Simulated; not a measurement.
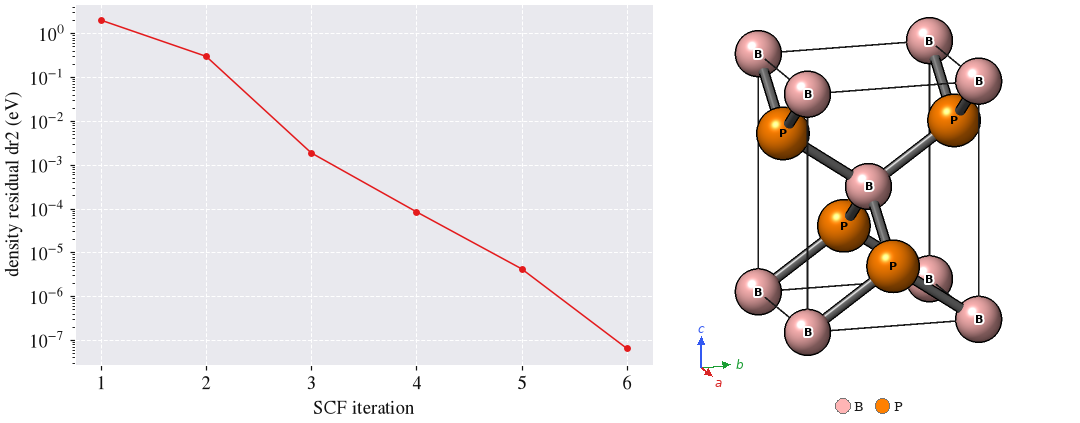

Beside the plot: the structure in its conventional cell.

The plot shows the SCF iterations of a calculation: density residual dr2. The starting density is a sum of atomic densities corrected by a trained network.

BP (2 atoms in the cell), run with an electronic-structure code.

```
crystal:
  lattice:
    - [0.0, 2.3380555295, 2.3380555295]
    - [2.2741518622, 0.0639036673, 2.2741518622]
    - [2.2741518622, 2.2741518622, 0.0639036673]
  atoms:
    - { symbol: B, position: [0.0, 0.0, 0.0] }
    - { symbol: P, position: [0.75, 0.75, 0.75] }
basis:
  ecutwfc: "50 eV"
kpoints:
  mp_grid: { grid: [10, 10, 10] }
hamiltonian:
  xc: pbe
scf:
  occupations: { method: gaussian, width: 0.05 }
  max_iter: 80
output:
  forces: true
  eigenvalues: true
  stress: true
```

Launched with:
```bash
dft run input.yaml --threads 1 --pin off --max-ram 2560MiB --backend cpu --events-out ev --progress --plain --runs-dir out
```

**How did this run end?**

The run converged; it took 6 iterations. The residual falls at every step.

**Read the residual at the first and at the last step drawn.**

It starts near 2 and ends near 6 × 10⁻⁸ eV.

**Is anything amiss with this input?**

The input holds a fault (a cutoff far too low). The SCF closed all the same, which doesn't make the results meaningful for the real system.

Time and hardware: the run behind this (2 atoms in its input) took 0.6 s of wall time on one thread of Arm Neoverse V2, with a peak memory of 0.23 GiB. The host was shared with other jobs. The program was a development build.
